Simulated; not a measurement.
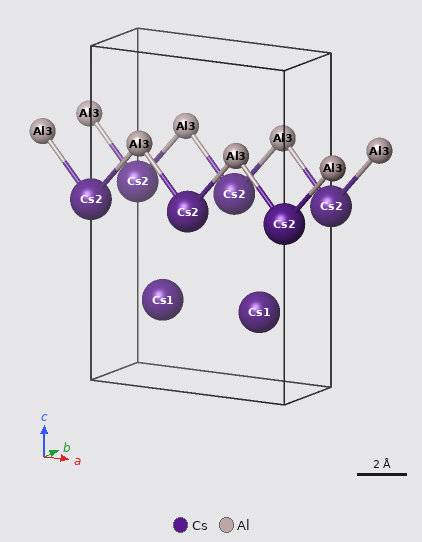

The starting structure (ball-and-stick view of the 2 × 1 repeat of the cell, with the vacuum cut short, seen slightly off an axis; bonded neighbours outside the cell are drawn too; atoms are numbered from 1 in the order of the input). An atom can appear more than once, as a periodic image.

# Geometry relaxation, with input and output: Cs₂Al

System: Cs₂Al (slab, 3 atoms in the cell).
Method: DFT PBE, scalar-relativistic, plane waves, PAW, no spin polarisation.

The structure derives from an entry of the Crystallography Open Database. The input holds or restrains some coordinates. Forces given for the steps count only the free coordinates. It belongs to a series of runs on one base structure; here: Al at a bridge Cs-Cs site, atoms relaxed. Figures and captions count atoms from 1; the log counts them from 0 in places.

Log:
```
Engine: dft, x86_64-unknown-linux-gnu
Pseudopotentials: kind: paw
Pseudopotential: Cs, paw, valence charge 9, recommended cutoff 420 eV (normal), Cs.paw
Pseudopotential: Al, paw, valence charge 3, recommended cutoff 420 eV (normal), Al.paw
Functional definition: PBE
  parameter kappa = 0.804
  parameter beta = 0.06672455060314922
  exchange = pbe_x(kappa = kappa, mu = beta*pi^2/3)
  correlation = pbe_c(beta = beta)
Crystal: 3 atoms, lattice volume = 693.379 Å³
Basis set: ecut = 420 eV, 13497 PW (Γ), exchange–correlation on 72×72×360 points (8 copies of the dense FFT grid, shifted against one another)
Bands: 15, of which v1, the nominal top of the filled ones, is band 11 counted from 1 (10 counted from 0)
Symmetry: 2 space group operations
Space group: P2 (ITA 3), of the structure as read, at distance tolerance 8.9e-5 Å
k-points: 13 of 25
Non-local potential: Cs, projectors of the file, l = 0: 3, l = 1: 2, l = 2: 2, l = 3: 2
Non-local potential: Al, projectors of the file, l = 0: 2, l = 1: 2, l = 2: 1
PAW form: soft (Blöchl's): semilocal exchange-correlation on the pseudo side does not see the compensation charge
PAW one-centre angular grid: Cs, 194 points (default); XC on 64 Gauss nodes
PAW one-centre angular grid: Al, 110 points (default); XC on 64 Gauss nodes
Initial density: superposition of atomic densities (neutral atoms: chi_scale 0, normalization atom), corrected by the library's trained network
Initial wavefunctions: pseudopotential atomic-orbital guess
Functional: x = pbe(κ = 0.804, μ = 0.2195149727645171), c = pbe(β = 0.06672455060314922)
SCF iter   1: F=—  HF=-11876.491616 eV  |F-HF|=—  |Δ(HF+E_count)|=         —  Δρ=2.68e-3  dr2=2.37e0  ethr=1.77e-3  p=-0.125 e·Å  D=-3.25e-2 V/Å  ΔV_dip=0.87 eV  dr2_dipole=1.04e0  V_vac-E_F(+/−)=3.52/2.65 eV  ⟨swp⟩=11.3  Hψ=1587  notcnv=0
efield: sawtooth ramp at fractional position 0.9800 (placed from the atoms, in the widest stretch of the axis that holds none; the zero of the levels goes with the place), width 0.0400; the density the first Hamiltonian is built on has a dipole p = -0.125 e·Å; the dipole correction subtracts the counter field D = -3.25e-2 V/Å, which shifts the + side's vacuum level by +0.87 eV against the − side's; the planar-averaged density in the ramp window peaks in size at 7.7e-7 e/Å³
preconditioner: auto → LDOS  [insulator: Δε(μ)=0.148 eV  Ē_g=2.767 eV  σ=0.100 eV  W_gap=0.57  n_scr=46 (ndim 8)  ℏωp=3.1 eV  f_vac=0.548  D(μ)=4.03/eV (n_scr^D=8)  ε∞_Penn≈2.3  β→1.0]
SCF iter   2: F=—  HF=-11876.352776 eV  |F-HF|=—  |Δ(HF+E_count)|=   1.39e-1  Δρ=1.46e-3  dr2=3.10e-1  ethr=1.77e-3  p=-0.244 e·Å  D=-6.38e-2 V/Å  ΔV_dip=1.71 eV  dr2_dipole=1.46e-1  V_vac-E_F(+/−)=3.66/1.94 eV  ⟨swp⟩=2.8  Hψ=367  notcnv=0
SCF iter   3: F=—  HF=-11876.342890 eV  |F-HF|=—  |Δ(HF+E_count)|=   9.89e-3  Δρ=4.50e-4  dr2=1.54e-2  ethr=1.48e-3  p=-0.207 e·Å  D=-5.40e-2 V/Å  ΔV_dip=1.45 eV  dr2_dipole=5.68e-3  V_vac-E_F(+/−)=3.57/2.13 eV  ⟨swp⟩=1.1  Hψ=196  notcnv=0
SCF iter   4: F=—  HF=-11876.344145 eV  |F-HF|=—  |Δ(HF+E_count)|=   1.25e-3  Δρ=1.93e-4  dr2=2.09e-3  ethr=7.32e-5  p=-0.217 e·Å  D=-5.67e-2 V/Å  ΔV_dip=1.52 eV  dr2_dipole=8.39e-4  V_vac-E_F(+/−)=3.59/2.07 eV  ⟨swp⟩=2.0  Hψ=224  notcnv=0
SCF iter   5: F=—  HF=-11876.344253 eV  |F-HF|=—  |Δ(HF+E_count)|=   1.08e-4  Δρ=6.65e-5  dr2=2.31e-4  ethr=9.96e-6  p=-0.216 e·Å  D=-5.63e-2 V/Å  ΔV_dip=1.51 eV  dr2_dipole=5.71e-5  V_vac-E_F(+/−)=3.59/2.08 eV  ⟨swp⟩=1.3  Hψ=199  notcnv=0
SCF iter   6: F=-11876.344279 eV  HF=-11876.344279 eV  |F-HF|=2.19e-7  |Δ(HF+E_count)|=   2.64e-5  Δρ=1.84e-5  dr2=6.70e-6  ethr=1.90e-7  p=-0.216 e·Å  D=-5.63e-2 V/Å  ΔV_dip=1.51 eV  dr2_dipole=5.44e-7  V_vac-E_F(+/−)=3.59/2.08 eV  ⟨swp⟩=7.9  Hψ=1245  notcnv=0
SCF 1 converged in 6 iterations: F = -11876.344279 eV  dr2 = 6.70e-6
  greatest PAW one-centre occupation: 0.930 electrons in one spin orbital (limit 2), on the Cs atom at site 0 (counted from 0), in its partial waves of l = 0
relax step   1: F+E_penalty+E_count = -11876.34427917 eV  Δ(F+E_penalty+E_count) = +0.000e0 eV  max|allowed force component| = 1.548e-1 eV/Å  Δτ_max = 0.0000 Å  (6 SCF iters, dr2 threshold 4.00e-5 eV, accepted)
Initial density: handed on by an earlier stage of this run
Initial wavefunctions: those handed on with the density
iter 1 solved again at ethr=8.34e-6 eV; its pass at ethr=3.10e-3 eV (dr2=1.75e-3 eV) is discarded
SCF iter   1: F=—  HF=-11876.349928 eV  |F-HF|=—  |Δ(HF+E_count)|=         —  Δρ=1.05e-4  dr2=1.59e-3  ethr=8.34e-6  p=-0.216 e·Å  D=-5.63e-2 V/Å  ΔV_dip=1.51 eV  dr2_dipole=5.25e-4  V_vac-E_F(+/−)=3.59/2.08 eV  ⟨swp⟩=1.6  Hψ=756  notcnv=0
efield: sawtooth ramp at fractional position 0.9800 (handed on by an earlier solve), width 0.0400; the density the first Hamiltonian is built on has a dipole p = -0.216 e·Å; the dipole correction subtracts the counter field D = -5.63e-2 V/Å, which shifts the + side's vacuum level by +1.51 eV against the − side's; the planar-averaged density in the ramp window peaks in size at 3.8e-7 e/Å³
preconditioner: auto → LDOS  [metal: Δε(μ)=0.085 eV  Ē_g=2.724 eV  σ=0.100 eV  W_gap=0.42  n_scr=46 (ndim 8)  ℏωp=3.2 eV  f_vac=0.544  D(μ)=3.45/eV (n_scr^D=8)  β→1.0]
SCF iter   2: F=—  HF=-11876.349821 eV  |F-HF|=—  |Δ(HF+E_count)|=   1.07e-4  Δρ=3.87e-5  dr2=3.91e-5  ethr=7.57e-6  p=-0.214 e·Å  D=-5.58e-2 V/Å  ΔV_dip=1.50 eV  dr2_dipole=1.13e-5  V_vac-E_F(+/−)=3.58/2.09 eV  ⟨swp⟩=1.0  Hψ=195  notcnv=0
SCF iter   3: F=—  HF=-11876.349850 eV  |F-HF|=—  |Δ(HF+E_count)|=   2.90e-5  Δρ=1.26e-5  dr2=7.84e-6  ethr=1.86e-7  p=-0.214 e·Å  D=-5.59e-2 V/Å  ΔV_dip=1.50 eV  dr2_dipole=2.23e-7  V_vac-E_F(+/−)=3.59/2.09 eV  ⟨swp⟩=2.0  Hψ=228  notcnv=0
SCF iter   4: F=—  HF=-11876.349851 eV  |F-HF|=—  |Δ(HF+E_count)|=   1.05e-6  Δρ=7.19e-6  dr2=1.04e-6  ethr=3.73e-8  p=-0.214 e·Å  D=-5.60e-2 V/Å  ΔV_dip=1.50 eV  dr2_dipole=6.00e-9  V_vac-E_F(+/−)=3.59/2.09 eV  ⟨swp⟩=2.0  Hψ=232  notcnv=0
SCF iter   5: F=-11876.349851 eV  HF=-11876.349851 eV  |F-HF|=2.19e-8  |Δ(HF+E_count)|=   3.33e-7  Δρ=2.04e-6  dr2=9.82e-8  ethr=4.76e-10  p=-0.215 e·Å  D=-5.60e-2 V/Å  ΔV_dip=1.50 eV  dr2_dipole=6.92e-10  V_vac-E_F(+/−)=3.59/2.09 eV  ⟨swp⟩=5.3  Hψ=1075  notcnv=0
SCF 2 converged in 5 iterations: F = -11876.349851 eV  dr2 = 9.82e-8
relax step   2: F+E_penalty+E_count = -11876.34985103 eV  Δ(F+E_penalty+E_count) = -5.572e-3 eV  max|allowed force component| = 1.290e-1 eV/Å  Δτ_max = 0.0396 Å  (5 SCF iters, accepted)
SCF iter   1: F=—  HF=-11876.364886 eV  |F-HF|=—  |Δ(HF+E_count)|=         —  Δρ=4.94e-4  dr2=4.10e-2  ethr=1.83e-3  p=-0.215 e·Å  D=-5.60e-2 V/Å  ΔV_dip=1.50 eV  dr2_dipole=1.51e-2  V_vac-E_F(+/−)=3.56/2.06 eV  ⟨swp⟩=3.5  Hψ=665  notcnv=0
efield: sawtooth ramp at fractional position 0.9800 (handed on by an earlier solve), width 0.0400; the density the first Hamiltonian is built on has a dipole p = -0.215 e·Å; the dipole correction subtracts the counter field D = -5.60e-2 V/Å, which shifts the + side's vacuum level by +1.50 eV against the − side's; the planar-averaged density in the ramp window peaks in size at 3.6e-7 e/Å³
preconditioner: auto → LDOS  [metal: Δε(μ)=0.093 eV  Ē_g=2.721 eV  σ=0.100 eV  W_gap=0.49  n_scr=46 (ndim 8)  ℏωp=3.2 eV  f_vac=0.537  D(μ)=3.25/eV (n_scr^D=6)  β→1.0]
SCF iter   2: F=—  HF=-11876.363237 eV  |F-HF|=—  |Δ(HF+E_count)|=   1.65e-3  Δρ=2.41e-4  dr2=5.35e-3  ethr=1.95e-4  p=-0.203 e·Å  D=-5.29e-2 V/Å  ΔV_dip=1.42 eV  dr2_dipole=2.69e-3  V_vac-E_F(+/−)=3.53/2.12 eV  ⟨swp⟩=1.0  Hψ=299  notcnv=0
SCF iter   3: F=—  HF=-11876.363272 eV  |F-HF|=—  |Δ(HF+E_count)|=   3.54e-5  Δρ=6.59e-5  dr2=1.19e-4  ethr=2.55e-5  p=-0.207 e·Å  D=-5.39e-2 V/Å  ΔV_dip=1.45 eV  dr2_dipole=1.24e-5  V_vac-E_F(+/−)=3.54/2.10 eV  ⟨swp⟩=1.0  Hψ=195  notcnv=0
SCF iter   4: F=—  HF=-11876.363321 eV  |F-HF|=—  |Δ(HF+E_count)|=   4.82e-5  Δρ=2.64e-5  dr2=1.38e-5  ethr=5.64e-7  p=-0.208 e·Å  D=-5.42e-2 V/Å  ΔV_dip=1.45 eV  dr2_dipole=3.67e-8  V_vac-E_F(+/−)=3.55/2.09 eV  ⟨swp⟩=2.0  Hψ=268  notcnv=0
SCF iter   5: F=—  HF=-11876.363322 eV  |F-HF|=—  |Δ(HF+E_count)|=   1.30e-6  Δρ=1.11e-5  dr2=6.20e-6  ethr=6.55e-8  p=-0.208 e·Å  D=-5.42e-2 V/Å  ΔV_dip=1.45 eV  dr2_dipole=1.71e-6  V_vac-E_F(+/−)=3.55/2.09 eV  ⟨swp⟩=2.0  Hψ=298  notcnv=0
SCF iter   6: F=—  HF=-11876.363322 eV  |F-HF|=—  |Δ(HF+E_count)|=   2.68e-7  Δρ=2.40e-6  dr2=1.46e-7  ethr=2.95e-8  p=-0.208 e·Å  D=-5.42e-2 V/Å  ΔV_dip=1.45 eV  dr2_dipole=4.67e-9  V_vac-E_F(+/−)=3.55/2.09 eV  ⟨swp⟩=2.0  Hψ=232  notcnv=0
SCF iter   7: F=-11876.363322 eV  HF=-11876.363322 eV  |F-HF|=1.09e-8  |Δ(HF+E_count)|=   6.08e-8  Δρ=1.05e-6  dr2=3.05e-8  ethr=4.76e-10  p=-0.208 e·Å  D=-5.42e-2 V/Å  ΔV_dip=1.45 eV  dr2_dipole=2.78e-9  V_vac-E_F(+/−)=3.55/2.09 eV  ⟨swp⟩=8.4  Hψ=1036  notcnv=0
SCF 3 converged in 7 iterations: F = -11876.363322 eV  dr2 = 3.05e-8
relax step   3: F+E_penalty+E_count = -11876.36332159 eV  Δ(F+E_penalty+E_count) = -1.347e-2 eV  max|allowed force component| = 1.764e-2 eV/Å  Δτ_max = 0.1943 Å  (7 SCF iters, accepted)
```

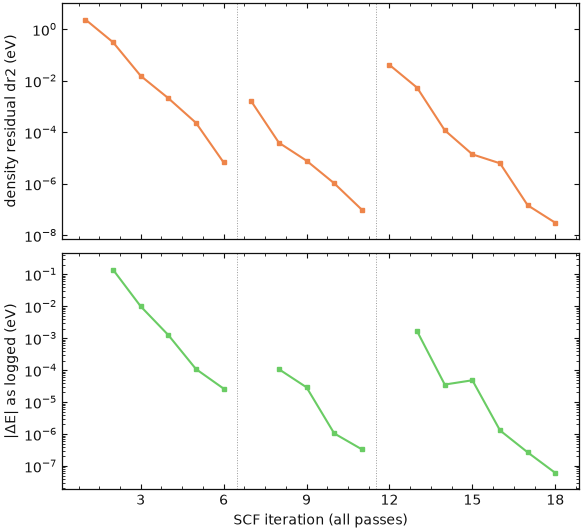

Convergence of the self-consistent field: density residual dr2 and size of the energy change against the SCF iteration. The dotted lines part the SCF passes of the relaxation: geometry steps, rejected trials and re-solves on a re-selected basis. The passes take 6, 5 and 7 iterations.

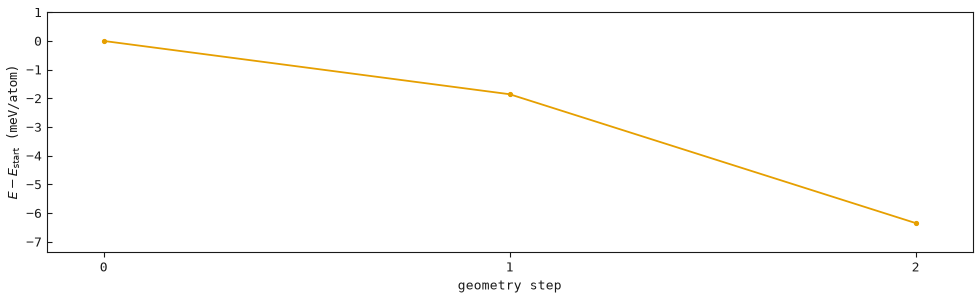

Progress of the restrained relaxation, step by step (the first geometry is step 0 here and step 1 in the log).

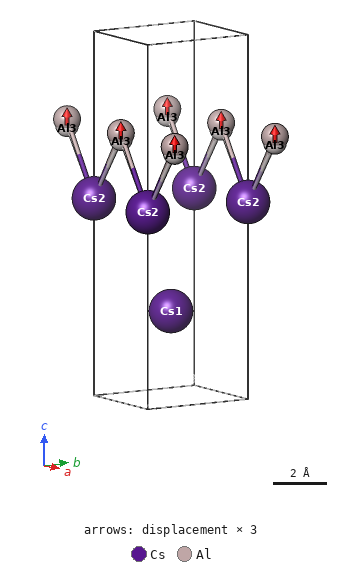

Start (faint) and end (solid) with the displacements as red arrows, magnified 3 times (ball-and-stick view of the cell of the calculation, with the vacuum cut short, with bonded neighbours outside it, seen slightly off an axis). The energy falls by 6.3 meV per atom in 2 geometry steps. The largest force component goes from 0.15 to 0.018 eV/Å. Al3 moves most: 0.23 Å. Largest moves by element: Al 0.23 Å, Cs 0.01 Å. The cell stays as it was. Distances before and after: Cs2–Al3 3.661 → 3.823 Å. Among the angles that change: Al3–Cs2–Al3 91.3° → 86.4°, Cs2–Al3–Cs2 91.3° → 86.4°. (Atoms are counted from 1 in the order of the input.)

```
SCF converged after 7 iterations
Free energy (F): -11876.363322 eV
Harris-Foulkes:  -11876.363322 eV  (|F-HF|=1.09e-8)
Internal energy: -11876.346800 eV  (E = F + TS)
E sigma→0 (E₀):  -11876.355061 eV
Entropy (-TS):   -0.016521 eV (-5.507 meV/atom)
Fermi energy:    -0.932146 eV
Dipole field:    D = -0.054241 V/Å  (p = -0.207844 e·Å, saw-weighted, corrected)
Work function:   Φ+ = 3.5481 eV   Φ− = 2.0925 eV
Levels:          The Fermi level and band energies are counted from a zero that moves with the ramp; work functions are not
--- Per-component energies (eV) ---
  E_band       = -250.949634
  E_kinetic    = 297.353856
  E_local      = -3727.567767  (includes V_loc(G=0)·N_el)
  E_nonlocal   = 72.196593
  E_hartree    = 1712.290142
  E_xc         = -380.905006
  E_vxc        = -271.798007  (∫ρ·V_xc dr)
  E_paw        = -10600.527840  (= ΣΔE_a)
  E_vpaw       = -45.071291  (= ΣTr[D̂ρ^β])
  E_aug_tail   = -0.000004  (compensation charges beyond the density's cutoff)
  E_efield     = 0.005637  (sawtooth field / dipole correction)
  E_vefield    = -0.640779  (∫n·V_field dr)
  E_ewald      = 750.807590
  E_smearing   = -0.016521  (= −TS)
  E_closure    = -0.000000  (closes the sum)
  Σ components = -11876.363322   (vs F -11876.363322, Δ=0.00e0)
--- Forces (eV/Å), atoms counted from 1 ---
  atom   1  Cs    -0.00000000     0.00000000    -0.01105373
  atom   2  Cs    -0.00000000     0.00000000    -0.00660103
  atom   3  Al     0.00000000     0.00000000     0.01764142
  max |Σ_I F_I| component: 1.33e-5 eV/Å
--- Band table (eV; the first three rows and the last of 13) ---
  k-point 0: bands = ["-24.9758", "-24.3306", "-11.8138", "-11.7240", "-11.7062", "-11.1761", "-11.1108", "-11.1044", "-5.5739", "-2.2195", "-1.4099", "-0.3104", "0.1330", "0.1509", "0.4899"]
  k-point 1: bands = ["-24.9744", "-24.3292", "-11.8089", "-11.7548", "-11.7169", "-11.1711", "-11.1506", "-11.1058", "-5.4901", "-1.9086", "-1.1900", "-0.4519", "-0.1960", "0.1315", "0.3660"]
  k-point 2: bands = ["-24.9722", "-24.3269", "-11.8170", "-11.8009", "-11.7201", "-11.2138", "-11.1630", "-11.1075", "-5.3399", "-1.2226", "-1.1659", "-0.8061", "0.0229", "0.0355", "0.0831"]
  k-point 12: bands = ["-24.9712", "-24.3256", "-11.8131", "-11.7984", "-11.7442", "-11.2253", "-11.1504", "-11.1368", "-5.3152", "-1.2887", "-0.8738", "-0.6399", "-0.2251", "-0.0897", "0.2533"]
--- Relaxed structure (3 steps of the walk, 3 accepted, 0 SCFs on fresh bases) ---
  F+E_penalty+E_count = -11876.36332159 eV   max|allowed force component| = 1.764e-2 eV/Å
  atoms:
    - { symbol: Cs, position: [0.5, 0.5, 0.37265515360000007] }
    - { symbol: Cs, position: [1.5354814771032843e-19, 0.0, 0.532214943548078] }
    - { symbol: Al, position: [0.5, 0.0, 0.6360623335125276] }
```

Trajectory as extended XYZ (Å, eV, eV/Å), 3 frames, from step=1 to step=3:
```
3
Lattice="5.2351 0.0000 0.0000 -1.7450 4.9357 0.0000 0.0000 0.0000 26.8345" Properties=species:S:1:pos:R:3:forces:R:3 step=1 energy=-11876.34428
Cs    1.7450    2.4679   10.0000    0.0000   0.0000  -0.0049
Cs    0.0000    0.0000   14.2745    0.0000   0.0000  -0.1502
Al    2.6176    0.0000   16.8345    0.0000   0.0000   0.1548
3
Lattice="5.2351 0.0000 0.0000 -1.7450 4.9357 0.0000 0.0000 0.0000 26.8345" Properties=species:S:1:pos:R:3:forces:R:3 step=2 energy=-11876.34985
Cs    1.7450    2.4679   10.0000    0.0000   0.0000  -0.0062
Cs    0.0000    0.0000   14.2748    0.0000   0.0000  -0.1228
Al    2.6176    0.0000   16.8741    0.0000   0.0000   0.1290
3
Lattice="5.2351 0.0000 0.0000 -1.7450 4.9357 0.0000 0.0000 0.0000 26.8345" Properties=species:S:1:pos:R:3:forces:R:3 step=3 energy=-11876.36332
Cs    1.7450    2.4679   10.0000    0.0000   0.0000  -0.0111
Cs    0.0000    0.0000   14.2817    0.0000   0.0000  -0.0066
Al    2.6176    0.0000   17.0684    0.0000   0.0000   0.0176
```

The run was set up as follows.

Input:
```yaml
crystal:
  lattice:
    - [5.23512357, 0.0, 0.0]
    - [-1.74504119, 4.93572183, 0.0]
    - [0.0, 0.0, 26.8344605037]
  atoms:
    - { symbol: Cs, position: [0.5, 0.5, 0.3726551536] }
    - { symbol: Cs, position: [0.0, 0.0, 0.5319451271] }
    - { symbol: Al, position: [0.5, 0.0, 0.6273448464] }
basis:
  ecutwfc: 420
  fft_grid_basis: typed
kpoints:
  mp_grid: { grid: [5, 5, 1] }
hamiltonian:
  xc: pbe
scf:
  occupations: { method: gaussian, width: 0.1 }
output:
  forces: true
  eigenvalues: true
efield:
  axis: 3
  dipole_correction: true
  ramp_width: 0.04
relax:
  adjacent_minimum: "off"
  f_tol: 0.04
  max_steps: 40
  constraints: [{ sites: [0] }]
```

Command:
```bash
dft run input.yaml --threads 4 --pin off --max-ram 8192MiB --backend cpu --events-out ev --progress --plain --runs-dir out
```

Summary:

- outcome: converged under the restraints of the input
- electrons treated: 21
- free energy: −11876.3633 eV
- work function, top face: 3.55 eV
- work function, bottom face: 2.09 eV
- Fermi energy: −0.932 eV
- gap on the k-point mesh: none (metallic)
- final volume: 693.38 Å³
- work function (upper face): 3.55 eV
- largest force (length of the vector) at the end, held atoms and coordinates included: 0.018 eV/Å
- hardware: 4 threads of Intel Xeon @ 2.50GHz (Skylake/Cascade Lake), 144 GiB of memory available, shared host
- wall time: 17 s (CPU time 58 s)
- peak memory: 1 GiB
